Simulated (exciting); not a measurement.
## NaClO4: the Cl L₂,₃ edge from the Bethe–Salpeter equation

Wanted: the near-edge spectrum and the bound core excitons at the Cl L₂,₃ edge of NaClO4.

Program: exciting sodium. Level of theory: X-ray absorption, core-level Bethe-Salpeter equation, exchange and statically screened direct term, Tamm-Dancoff, all-electron LAPW+lo LDA. Results are calculated unless marked as measured.

## (1) Starting point

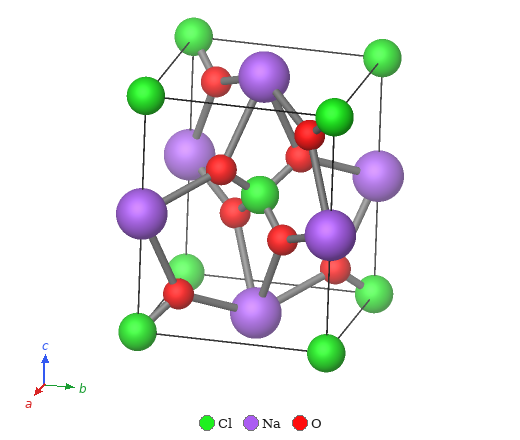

The cell as given, slightly off an axis (chlorine green, sodium purple, oxygen red). This picture shows the conventional cell, with its axes. Bonds to atoms that aren't drawn are left out. Some periodic images of atoms are drawn too.

Coordinates:

```xyz
6
Lattice="-2.4627 2.4627 3.1530 2.4627 -2.4627 3.1530 2.4627 2.4627 -3.1530" Properties=species:S:1:pos:R:3 pbc="T T T"
Cl    0.0000    0.0000    0.0000
Na    0.0000    0.0000    3.1530
O     1.6337    1.6337    2.3091
O     1.6337   -1.6337    3.9969
O    -1.6337    1.6337    3.9969
O     0.8291    0.8291   -0.8439
```

Differences between curves are given as r.m.s. difference over r.m.s. height.

## (2) The self-consistent potential

The species files are the program's own, with muffin-tin radii set in the input.

input.xml reads:

```
<input>
  <title>NaClO4</title>
  <structure speciespath="." autormt="false" epslat="1.0e-5">
    <crystal>
      <basevect>-4.6538366863 4.6538366863 5.9583472879</basevect>
      <basevect>4.6538366863 -4.6538366863 5.9583472879</basevect>
      <basevect>4.6538366863 4.6538366863 -5.9583472879</basevect>
    </crystal>
    <species speciesfile="Cl.xml" rmt="1.324">
      <atom coord="0.0000000000 0.0000000000 0.0000000000"/>
    </species>
    <species speciesfile="Na.xml" rmt="1.920">
      <atom coord="0.5000000000 0.5000000000 0.0000000000"/>
    </species>
    <species speciesfile="O.xml" rmt="1.324">
      <atom coord="0.6978541800 0.6978541800 0.6633573700"/>
      <atom coord="0.3021458200 0.9655031900 0.0000000000"/>
      <atom coord="0.9655031900 0.3021458200 0.0000000000"/>
      <atom coord="0.0344968100 0.0344968100 0.3366426300"/>
    </species>
  </structure>
  <groundstate do="fromscratch" xctype="LDA_PW" ngridk="4 4 4" rgkmax="7" gmaxvr="14" nempty="8" swidth="0.001" maxscl="100" epsengy="1e-5"/>
</input>
```

The run is started by

```console
$ OMP_NUM_THREADS=1 mpirun -n 4 exciting
```

Numbers of over 12 decimals in the logs are rounded to 6 here.

Log:

```text
EXCITING SODIUM started
********************************************************************************
* Ground-state run starting from atomic densities                              *
********************************************************************************
+ Starting initialization                                                      +
[... lattice and species ...]
 Spin treatment                             :    spin-unpolarised
 Number of Bravais lattice symmetries       :      16
[...]
valence-band maximum at   15      0.5000  0.5000  0.5000
     conduction-band minimum at    1      0.0000  0.0000  0.0000
+ Self-consistent loop stopped                                                 +
 STATE.OUT is written
********************************************************************************
* Groundstate module stopped                                                   *
********************************************************************************
 Total time spent (seconds)                 :       188.85
| EXCITING SODIUM stopped                                                      =
[key lines of the parts left out:]
Total energy                               :      -920.98830747
Fermi energy                               :         0.13196182
```

Run time: 3.2 min. Hardware: 4 MPI ranks of Intel Xeon at 2.70GHz, shared host.

The mesh shows a gap of 5.60 eV. Core levels (Dirac, from the valence top):

| atom | level | energy (eV) |
| --- | --- | --- |
| Cl | 1s1/2 | -2742.4 |
| Cl | 2s1/2 | -251.0 |
| Cl | 2p1/2 | -192.2 |
| Cl | 2p3/2 | -190.5 |
| Na | 1s1/2 | -1019.8 |
| O | 1s1/2 | -501.0 |

## (3) A richer basis for the empty states

Each species file gets more local orbitals, built from u and its energy derivative at 0.15 Ha and u at 0.9 Ha.

input.xml is that of step 2.

SPECIES.xml, added lines reads:

```
<lo l="L">  <!-- L = 0, 1, 2 -->
  <wf matchingOrder="0" trialEnergy="0.1500" searchE="false"/>
  <wf matchingOrder="1" trialEnergy="0.1500" searchE="false"/>
  <wf matchingOrder="0" trialEnergy="0.9000" searchE="false"/>
</lo>
```

The run is started by

```console
$ OMP_NUM_THREADS=1 mpirun -n 4 exciting
```

Log:

```text
EXCITING SODIUM started
********************************************************************************
* Ground-state run starting from atomic densities                              *
********************************************************************************
+ Starting initialization                                                      +
[... lattice and species ...]
 Spin treatment                             :    spin-unpolarised
 Number of Bravais lattice symmetries       :      16
[...]
valence-band maximum at   15      0.5000  0.5000  0.5000
     conduction-band minimum at    1      0.0000  0.0000  0.0000
+ Self-consistent loop stopped                                                 +
 STATE.OUT is written
********************************************************************************
* Groundstate module stopped                                                   *
********************************************************************************
 Total time spent (seconds)                 :       187.19
| EXCITING SODIUM stopped                                                      =
[key lines of the parts left out:]
Total energy                               :      -920.99255141
Fermi energy                               :         0.13260658
```

The job ended after 3.1 min (4 MPI ranks).

Against the first ground state the total energy moves by -19 meV an atom and the gap by 0.00 eV.

## (4) Screening, kernels and BSE for Cl atom 1

The absorber has 4 O at 1.44 Å (tetrahedral, site symmetry -42m).

Changes to input.xml since step 3:

```diff
@@ -21,3 +21,19 @@
   </structure>
-  <groundstate do="fromscratch" xctype="LDA_PW" ngridk="4 4 4" rgkmax="7" gmaxvr="14" nempty="8" swidth="0.001" maxscl="100" epsengy="1e-5"/>
+  <groundstate do="skip" xctype="LDA_PW" ngridk="4 4 4" rgkmax="7" gmaxvr="14" nempty="8" swidth="0.001" maxscl="100" epsengy="1e-5"/>
+  <xs xstype="BSE" ngridk="3 3 4" ngridq="3 3 4" vkloff="0.097 0.273 0.493" rgkmax="7" nempty="31" gqmax="3" lmaxapwwf="5" lmaxemat="3" broad="0.01654" tevout="true">
+    <energywindow intv="6.761 8.441" points="456"/>
+    <screening screentype="full" nempty="54"/>
+    <BSE xas="true" xasspecies="1" xasatom="1" xasedge="L23" bsetype="singlet" nstlxas="1 27"/>
+    <qpointset>
+      <qpoint>0 0 0</qpoint>
+    </qpointset>
+    <plan>
+      <doonly task="xsgeneigvec"/>
+      <doonly task="writepmatxs"/>
+      <doonly task="scrgeneigvec"/>
+      <doonly task="scrwritepmat"/>
+      <doonly task="screen"/>
+      <doonly task="scrcoulint"/>
+    </plan>
+  </xs>
 </input>
```

input.xml for the exchange start (cutoff and plan only) reads:

```
  gqmax="2.5"
  <plan>
    <doonly task="exccoulint"/>
  </plan>
```

input.xml for the last start (plan only) reads:

```
  <plan>
    <doonly task="bse"/>
  </plan>
```

The run is started by

```console
$ OMP_NUM_THREADS=1 mpirun -n 4 exciting
$ OMP_NUM_THREADS=1 mpirun -n 4 exciting
$ OMP_NUM_THREADS=4 exciting
```

Log:

```text
| EXCITING SODIUM started for task xsgeneigvec ( 301)                          =
One-shot GS runs for BSE calculations
One-shot GS runs for k+qmt/2 grids
Info(xsgeneigvec): Generating eigenvectors for Q-point      1
Info(xsgeneigvec): Generation of eigenvectors finished
| EXCITING SODIUM started for task writepmatxs ( 320)                          =
Info(writepmatxs): Momentum matrix elements finished
| EXCITING SODIUM started for task scrgeneigvec ( 401)                         =
One-shot GS runs for BSE calculations
One-shot GS runs for k+qmt/2 grids
[...]
Info(setup_bse_block): Setting up RR part of hamiltonian
Info(setup_bse_block): Singlet spin state
Info(bse): Diagonalizing RR Hamiltonian (TDA)
Info(bse): Invoking Lapack routine ZHEEVR
      5832 eigen solutions found in the interval:
         i1=       1 i2=    5832
Info(bse): Writing excition energies and oscillator strengths to text file.
Info(makespectrum_dist): Making spectrum using formula for coupling with time reversed AR basis.
Info(makespectrum_dist): Using formalism for vanishing momentum transfer.
Info(writederived): Writing quantities derived from the macroscopic dielectric function.
Info(bselauncher): Spectrum finished for iqmt=  1
Info(bselauncher): All done for BSE type singlet
```

Elapsed: 32 min, on 4 MPI ranks.

Wall time by task: xsgeneigvec 27 s, writepmatxs 8.1 s, scrgeneigvec 27 s, scrwritepmat 8.1 s, screen 6.8 min, scrcoulint 5.2 min, exccoulint 16 min, bse 2.7 min.

The Cl L₂,₃ spectrum of Cl atom 1 (energy from the Kohn–Sham onset, core level to the lowest empty state found on the meshes used, 195.98 eV; the ground-state mesh sets it, and the shifted mesh has its lowest transition 0.20 eV above it; Im ε scaled to the maximum of the singlet run; cut below the end of the band set):

| E (eV) | isotropic | ε ⊥ c | ε ∥ c |
| --- | --- | --- | --- |
| -7.0 | 0.03 | 0.03 | 0.03 |
| -6.0 | 0.06 | 0.06 | 0.06 |
| -5.0 | 0.25 | 0.25 | 0.24 |
| -4.0 | 0.59 | 0.59 | 0.57 |
| -3.0 | 0.29 | 0.30 | 0.28 |
| -2.0 | 0.18 | 0.18 | 0.18 |
| -1.0 | 0.07 | 0.07 | 0.07 |
| 0.0 | 0.06 | 0.06 | 0.06 |
| 1.0 | 0.08 | 0.08 | 0.09 |
| 2.0 | 0.16 | 0.14 | 0.20 |
| 3.0 | 0.28 | 0.29 | 0.26 |
| 4.0 | 0.79 | 0.73 | 0.90 |
| 5.0 | 0.62 | 0.66 | 0.54 |
| 6.0 | 0.62 | 0.62 | 0.62 |
| 7.0 | 0.31 | 0.32 | 0.28 |
| 8.0 | 0.18 | 0.18 | 0.20 |
| 9.0 | 0.15 | 0.14 | 0.16 |
| 10.0 | 0.14 | 0.13 | 0.15 |
| 11.0 | 0.17 | 0.16 | 0.19 |
| 12.0 | 0.21 | 0.23 | 0.18 |
| 13.0 | 0.24 | 0.25 | 0.23 |
| 14.0 | 0.27 | 0.27 | 0.28 |
| 15.0 | 0.27 | 0.26 | 0.29 |
| 16.0 | 0.22 | 0.22 | 0.23 |

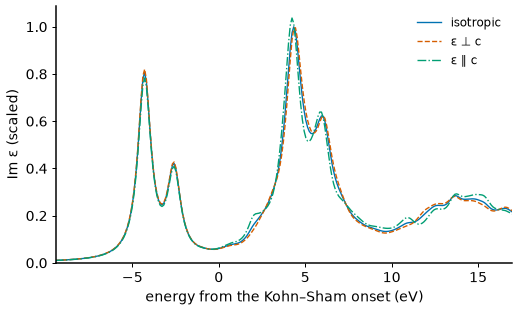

The Cl L₂,₃ edge of Cl atom 1.

Maxima (height): -4.3 eV (0.81), -2.6 eV (0.42), 4.3 eV (1.00), 5.9 eV (0.62) and 13.7 eV (0.28).

The Hamiltonian has 5832 rows. The lowest groups of eigenvalues and the brightest ones, on the scale above (the program counts from the shifted mesh's onset, 0.20 eV higher). Core spinors bring spin-forbidden partners, so dark means forbidden by spin or by symmetry, and the shifted mesh splits states that symmetry would keep together:

| energy (eV) | states within 10 meV | relative strength |
| --- | --- | --- |
| -4.411 | 1 | 0.0023 |
| -4.358 | 3 | 0.43 |
| -4.337 | 1 | 0.99 |
| -4.320 | 2 | 0.72 |
| -4.304 | 1 | 0.76 |
| -4.274 | 3 | 1.00 |
| -4.260 | 1 | 0.56 |
| -2.649 | 2 | 0.71 |
| -2.547 | 1 | 0.58 |

## (5) Independent particles

Changes to input.xml since step 4:

```diff
@@ -25,3 +25,3 @@
     <screening screentype="full" nempty="54"/>
-    <BSE xas="true" xasspecies="1" xasatom="1" xasedge="L23" bsetype="singlet" nstlxas="1 27"/>
+    <BSE xas="true" xasspecies="1" xasatom="1" xasedge="L23" bsetype="IP" nstlxas="1 27"/>
     <qpointset>
@@ -30,8 +30,3 @@
     <plan>
-      <doonly task="xsgeneigvec"/>
-      <doonly task="writepmatxs"/>
-      <doonly task="scrgeneigvec"/>
-      <doonly task="scrwritepmat"/>
-      <doonly task="screen"/>
-      <doonly task="scrcoulint"/>
+      <doonly task="bse"/>
     </plan>
```

The run is started by

```console
$ OMP_NUM_THREADS=4 exciting
```

Log:

```text
| EXCITING SODIUM started for task bse ( 445)                                  =
Info(bselauncher): Init time:    0.731677
Info(bselauncher): Setting up and diagonalizing BSE Hamiltonian.
Info(bselauncher): Using momentum transfer vectors from list :   1 to  1
Info(bselauncher): Distributing qmt-points over   1 processes.
Info(bselauncher): BSE type: IP
Info(bselauncher): Momentum transfer list index: iqmt=  1
Info(bselauncher): Momentum transfer: vqmtl=   0.000   0.000   0.000
Info(bse): Inspecting occupations...
Info(setranges_modxs): Number of non-reduced k-points:       36
[...]
highest unoccupied state:  47
  Opening gap with a scissor of:      0.000/H      0.000/eV
Info(select_transitions): Number of participating transitions:    5832
Info(bse): Selecting transitions...
Info(bse):bsegap (eV):   196.179276
Info(bse): IP requested, nothing much to do
Info(bse): Writing excition energies and oscillator strengths to text file.
Info(makespectrum_dist): Making spectrum using formula for coupling with time reversed AR basis.
Info(makespectrum_dist): Using formalism for vanishing momentum transfer.
Info(writederived): Writing quantities derived from the macroscopic dielectric function.
Info(bselauncher): Spectrum finished for iqmt=  1
Info(bselauncher): All done for BSE type IP
```

Wall time 3 s (4 threads).

Maxima (height): 2.0 eV (0.61), 3.6 eV (0.40), 10.6 eV (0.65), 12.2 eV (0.53) and 15.2 eV (0.30). The spectrum differs from the singlet run by 86 % r.m.s. Moving the earlier curve by +6.3 eV leaves 27 %. The highest maximum lies at 10.6 eV (0.65), against 4.3 eV (1.00).

## (6) Exchange alone

Changes to input.xml since step 5:

```diff
@@ -25,3 +25,3 @@
     <screening screentype="full" nempty="54"/>
-    <BSE xas="true" xasspecies="1" xasatom="1" xasedge="L23" bsetype="IP" nstlxas="1 27"/>
+    <BSE xas="true" xasspecies="1" xasatom="1" xasedge="L23" bsetype="RPA" nstlxas="1 27"/>
     <qpointset>
```

The run is started by

```console
$ OMP_NUM_THREADS=4 exciting
```

Log:

```text
| EXCITING SODIUM started for task bse ( 445)                                  =
Info(bselauncher): Init time:    0.739221
Info(bselauncher): Setting up and diagonalizing BSE Hamiltonian.
Info(bselauncher): Using momentum transfer vectors from list :   1 to  1
Info(bselauncher): Distributing qmt-points over   1 processes.
Info(bselauncher): BSE type: RPA
Info(bselauncher): Momentum transfer list index: iqmt=  1
Info(bselauncher): Momentum transfer: vqmtl=   0.000   0.000   0.000
Info(bse): Inspecting occupations...
Info(setranges_modxs): Number of non-reduced k-points:       36
[...]
Info(setup_bse_block): Setting up RR part of hamiltonian
Info(setup_bse_block): Using RPA approximation
Info(bse): Diagonalizing RR Hamiltonian (TDA)
Info(bse): Invoking Lapack routine ZHEEVR
      5832 eigen solutions found in the interval:
         i1=       1 i2=    5832
Info(bse): Writing excition energies and oscillator strengths to text file.
Info(makespectrum_dist): Making spectrum using formula for coupling with time reversed AR basis.
Info(makespectrum_dist): Using formalism for vanishing momentum transfer.
Info(writederived): Writing quantities derived from the macroscopic dielectric function.
Info(bselauncher): Spectrum finished for iqmt=  1
Info(bselauncher): All done for BSE type RPA
```

It took 2.7 min on 4 threads.

Maxima (height): 2.1 eV (0.57), 3.7 eV (0.39), 10.7 eV (0.62), 12.2 eV (0.53) and 15.2 eV (0.31). Against the independent-particle run the r.m.s. difference is 5 %. The highest maximum lies at 10.7 eV (0.62), against 10.6 eV (0.65).

## (7) Local-field cutoff

Changed against the first singlet run: cutoff of the screened term (bohr⁻¹) from 3 to 2 and cutoff of the exchange term (bohr⁻¹) from 2.5 to 2.

Changes to input.xml since step 6:

```diff
@@ -22,6 +22,6 @@
   <groundstate do="skip" xctype="LDA_PW" ngridk="4 4 4" rgkmax="7" gmaxvr="14" nempty="8" swidth="0.001" maxscl="100" epsengy="1e-5"/>
-  <xs xstype="BSE" ngridk="3 3 4" ngridq="3 3 4" vkloff="0.097 0.273 0.493" rgkmax="7" nempty="31" gqmax="3" lmaxapwwf="5" lmaxemat="3" broad="0.01654" tevout="true">
+  <xs xstype="BSE" ngridk="3 3 4" ngridq="3 3 4" vkloff="0.097 0.273 0.493" rgkmax="7" nempty="31" gqmax="2" lmaxapwwf="5" lmaxemat="3" broad="0.01654" tevout="true">
     <energywindow intv="6.761 8.441" points="456"/>
     <screening screentype="full" nempty="54"/>
-    <BSE xas="true" xasspecies="1" xasatom="1" xasedge="L23" bsetype="RPA" nstlxas="1 27"/>
+    <BSE xas="true" xasspecies="1" xasatom="1" xasedge="L23" bsetype="singlet" nstlxas="1 27"/>
     <qpointset>
@@ -30,3 +30,6 @@
     <plan>
-      <doonly task="bse"/>
+      <doonly task="xsgeneigvec"/>
+      <doonly task="screen"/>
+      <doonly task="scrcoulint"/>
+      <doonly task="exccoulint"/>
     </plan>
```

input.xml for the last start (plan only) reads:

```
  <plan>
    <doonly task="bse"/>
  </plan>
```

The run is started by

```console
$ OMP_NUM_THREADS=1 mpirun -n 4 exciting
$ OMP_NUM_THREADS=4 exciting
```

Log:

```text
| EXCITING SODIUM started for task xsgeneigvec ( 301)                          =
One-shot GS runs for BSE calculations
One-shot GS runs for k+qmt/2 grids
Info(xsgeneigvec): Generating eigenvectors for Q-point      1
Info(xsgeneigvec): Generation of eigenvectors finished
| EXCITING SODIUM started for task screen ( 430)                               =
Info(screenlauncher): Calculating screening for unshifted q-grid.
Info(screenlauncher): Number of q points:      21
Info(screenlauncher): lowest (partially)  unoccupied state:     21
[...]
Info(setup_bse_block): Setting up RR part of hamiltonian
Info(setup_bse_block): Singlet spin state
Info(bse): Diagonalizing RR Hamiltonian (TDA)
Info(bse): Invoking Lapack routine ZHEEVR
      5832 eigen solutions found in the interval:
         i1=       1 i2=    5832
Info(bse): Writing excition energies and oscillator strengths to text file.
Info(makespectrum_dist): Making spectrum using formula for coupling with time reversed AR basis.
Info(makespectrum_dist): Using formalism for vanishing momentum transfer.
Info(writederived): Writing quantities derived from the macroscopic dielectric function.
Info(bselauncher): Spectrum finished for iqmt=  1
Info(bselauncher): All done for BSE type singlet
```

Wall time 16 min (4 MPI ranks).

These settings are cheaper. Against the singlet run the r.m.s. difference is 12 %. The highest maximum lies at 4.3 eV (0.94), against 4.3 eV (1.00). The first bright state moves from -4.36 to -4.21 eV. The kernels miss the short-range part of the Coulomb interaction, its components above their cutoff.

| E (eV) | first run | this run |
| --- | --- | --- |
| -7.0 | 0.03 | 0.03 |
| -6.0 | 0.06 | 0.05 |
| -5.0 | 0.25 | 0.18 |
| -4.0 | 0.59 | 0.75 |
| -3.0 | 0.29 | 0.26 |
| -2.0 | 0.18 | 0.25 |
| -1.0 | 0.07 | 0.08 |
| 0.0 | 0.06 | 0.07 |
| 1.0 | 0.08 | 0.09 |
| 2.0 | 0.16 | 0.18 |
| 3.0 | 0.28 | 0.30 |
| 4.0 | 0.79 | 0.74 |
| 5.0 | 0.62 | 0.62 |
| 6.0 | 0.62 | 0.60 |
| 7.0 | 0.31 | 0.30 |
| 8.0 | 0.18 | 0.18 |
| 9.0 | 0.15 | 0.14 |
| 10.0 | 0.14 | 0.13 |
| 11.0 | 0.17 | 0.17 |
| 12.0 | 0.21 | 0.21 |
| 13.0 | 0.24 | 0.24 |
| 14.0 | 0.27 | 0.27 |
| 15.0 | 0.27 | 0.27 |
| 16.0 | 0.22 | 0.23 |

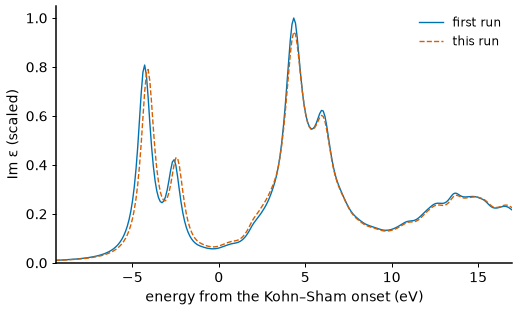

This run beside the first singlet run.

(Part 1 of 2 ends here.)

[Banner, clock and machine lines of the logs are left out without a mark of their own.]

[Logs are printed without paths, hosts, clocks, repeated set-up lines and the standing remarks that a program may print on its own settings, such as how far it seeks lower states.]

[Hosts, paths, dates, database ids (printed as entryN), source tags and the programs' standing remarks are cut or masked in the printed files.]
